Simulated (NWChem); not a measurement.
**C6H6 (fulvene) at PBE0/6-31G(d) (density fitting with ahlrichs coulomb fitting, spherical functions)**

Aim: the vertical ionisation energy of C6H6 (fulvene) at PBE0/6-31G* (density fitting with ahlrichs coulomb fitting, spherical functions), from 2 runs. 

The calculation is run with NWChem 7.3.0.

**The experiment to reproduce.**

NIST CCCBDB quotes, for the gas: dipole moment 0.42 D.

How close the calculation comes is told below.

## 1. The system as given

The species is C6H6 (12 atoms), meant as a singlet with charge 0. SMILES: `C=C1C=CC=C1`. The coordinates come from a PBE0-D4/def2-TZVP relaxation.

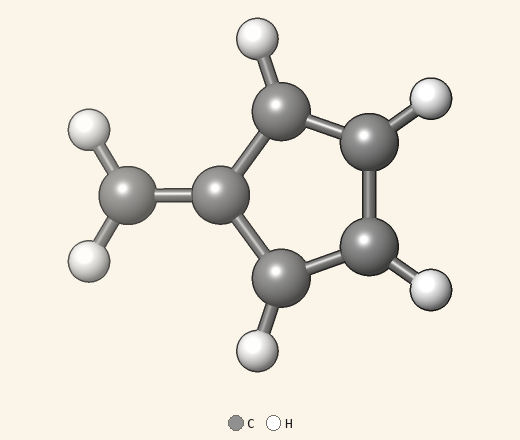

Viewed from a chosen angle; carbon grey, hydrogen white.

## 2. A single-point energy at PBE0/6-31G(d) (density fitting with ahlrichs coulomb fitting, spherical functions)

File job.xyz:

```xyz
12

C     -0.818100    -1.597600     0.906600
C     -0.269900    -0.537800     0.305500
C      0.652900     0.430400     0.902600
C      0.964800     1.337500    -0.041700
C      0.261500     0.997400    -1.282700
C     -0.471600    -0.113400    -1.081700
H     -1.493400    -2.259800     0.376500
H     -0.605400    -1.830200     1.944100
H      1.002400     0.394600     1.924400
H      1.624900     2.186300     0.076600
H      0.333200     1.561600    -2.202900
H     -1.104400    -0.624200    -1.793300
```

File job.nw:

```
start job
memory total 2200 mb
charge 0

geometry noautosym nocenter noautoz
load job.xyz
end

basis spherical bse
* library 6-31G*
end

basis "cd basis" spherical
* library "ahlrichs coulomb fitting"
end

dft
xc pbe0
grid fine
convergence energy 1e-08
maxiter 100
mulliken
noprint "final vectors analysis"
end

task dft energy
```

Command:

```bash
$ nwchem job.nw > job.out
```

Log:

```text
[...]
          Wavefunction type:  closed shell.
          No. of atoms     :    12
          No. of electrons :    42
[...]
          Charge           :     0
          Spin multiplicity:     1
[...]
          AO basis - number of functions:    96
[...]
              XC Information
              --------------
                         PBE0 Method XC Functional
                     Hartree-Fock (Exact) Exchange  0.250
          PerdewBurkeErnzerhof Exchange Functional  0.750
            Perdew 1991 LDA Correlation Functional  1.000 local
           PerdewBurkeErnz. Correlation Functional  1.000 non-local
[...]
 d= 0,ls=0.0,diis     1   -231.8546712231 -4.34D+02  6.96D-03  3.78D-01     3.8
[...]
 d= 0,ls=0.0,diis    10   -231.9028923991 -6.22D-09  5.48D-07  3.22D-09    23.3
         Total DFT energy =     -231.902892399111
      One electron energy =     -710.648558884901
           Coulomb energy =      311.598595749669
    Exchange-Corr. energy =      -34.516490745613
 Nuclear repulsion energy =      201.663561481734
[...]
      Total Density - Mulliken Population Analysis
     ---------------------------------------------
    Atom       Charge   Shell Charges
 -----------   ------   -------------------------------------------------------
    1 C    6     6.44   2.00  0.69  2.03  0.64  1.06  0.03
    2 C    6     5.86   2.00  0.69  2.05  0.43  0.65  0.05
    3 C    6     6.18   2.00  0.68  2.06  0.51  0.89  0.04
    4 C    6     6.19   2.00  0.69  2.05  0.53  0.89  0.04
    5 C    6     6.19   2.00  0.69  2.05  0.53  0.89  0.04
    6 C    6     6.18   2.00  0.68  2.06  0.51  0.89  0.04
    7 H    1     0.81   0.52  0.29
    8 H    1     0.81   0.52  0.29
    9 H    1     0.83   0.52  0.31
   10 H    1     0.83   0.53  0.31
[...]
```

Run time: 24 s. Hardware: 1 thread of Intel Xeon 6975P-C (Granite Rapids), shared host; peak memory 0.13 GiB.

## 3. The doublet cation

File a.nw:

```
start a
title "C6H6"
memory stack 880 mb heap 220 mb global 1100 mb
charge 1

geometry noautosym nocenter noautoz
C    -0.818100   -1.597600    0.906600
C    -0.269900   -0.537800    0.305500
C     0.652900    0.430400    0.902600
C     0.964800    1.337500   -0.041700
C     0.261500    0.997400   -1.282700
C    -0.471600   -0.113400   -1.081700
H    -1.493400   -2.259800    0.376500
H    -0.605400   -1.830200    1.944100
H     1.002400    0.394600    1.924400
H     1.624900    2.186300    0.076600
H     0.333200    1.561600   -2.202900
H    -1.104400   -0.624200   -1.793300
end

basis "ao basis" spherical bse
C library 6-31G*
H library 6-31G*
end

basis "cd basis" spherical
C library "ahlrichs coulomb fitting"
H library "ahlrichs coulomb fitting"
end

dft
xc pbe0
mult 2
grid fine
convergence energy 1e-08
iterations 100
mulliken
noprint "final vectors analysis"
end

task dft
```

Command:

```bash
$ nwchem a.nw > a.out
```

Log:

```text
[...]
          Wavefunction type:  spin polarized.
          No. of atoms     :    12
          No. of electrons :    41
[...]
          Charge           :     1
          Spin multiplicity:     2
[...]
          AO basis - number of functions:    96
[...]
              XC Information
              --------------
                         PBE0 Method XC Functional
                     Hartree-Fock (Exact) Exchange  0.250
          PerdewBurkeErnzerhof Exchange Functional  0.750
            Perdew 1991 LDA Correlation Functional  1.000 local
           PerdewBurkeErnz. Correlation Functional  1.000 non-local
[...]
 d= 0,ls=0.0,diis     1   -231.5367760604 -4.33D+02  4.59D-03  1.50D-01     4.2
[...]
 d= 0,ls=0.0,diis    12   -231.6045563143 -4.52D-09  2.27D-07  6.53D-10    39.7
[...]
         Total DFT energy =     -231.604556314311
      One electron energy =     -700.822023192979
           Coulomb energy =      301.768323239430
    Exchange-Corr. energy =      -34.214417842495
 Nuclear repulsion energy =      201.663561481734
[...]
      Total Density - Mulliken Population Analysis
     ---------------------------------------------
    Atom       Charge   Shell Charges
 -----------   ------   -------------------------------------------------------
    1 C    6     6.36   2.00  0.71  2.01  0.67  0.95  0.03
    2 C    6     5.94   2.00  0.69  2.08  0.44  0.70  0.04
    3 C    6     6.04   2.00  0.72  2.01  0.53  0.75  0.04
    4 C    6     6.14   2.00  0.71  2.03  0.55  0.81  0.04
    5 C    6     6.14   2.00  0.71  2.03  0.55  0.81  0.04
    6 C    6     6.04   2.00  0.72  2.01  0.53  0.75  0.04
    7 H    1     0.74   0.51  0.22
    8 H    1     0.74   0.51  0.22
    9 H    1     0.72   0.51  0.20
   10 H    1     0.72   0.51  0.21
[...]
      <S2> =      0.7627 (Exact =     0.7500)
[...]
```

Wall time 41 s (1 thread of Intel Xeon 6975P-C (Granite Rapids), shared host); peak memory 0.13 GiB.

## 4. Outcome

At PBE0/6-31G* (density fitting with ahlrichs coulomb fitting, spherical functions):

```
                                          quantity          value
                        singlet C6H6: total energy  -231.90289 Eh
                       singlet C6H6: dipole moment         0.60 D
                      doublet cation: total energy  -231.60456 Eh
                              doublet cation: ⟨S²⟩          0.763
vertical ionisation energy (to the doublet cation)       8.118 eV
```

Removing an electron at fixed nuclei costs 8.12 eV (783 kJ/mol). Mulliken charges (singlet C6H6) run from -0.44 on C1 to +0.19 on H7. At PBE0/6-31G*: The measured dipole moment is 0.42 D (NIST CCCBDB); the computed value is 0.18 D (43 %) too high.
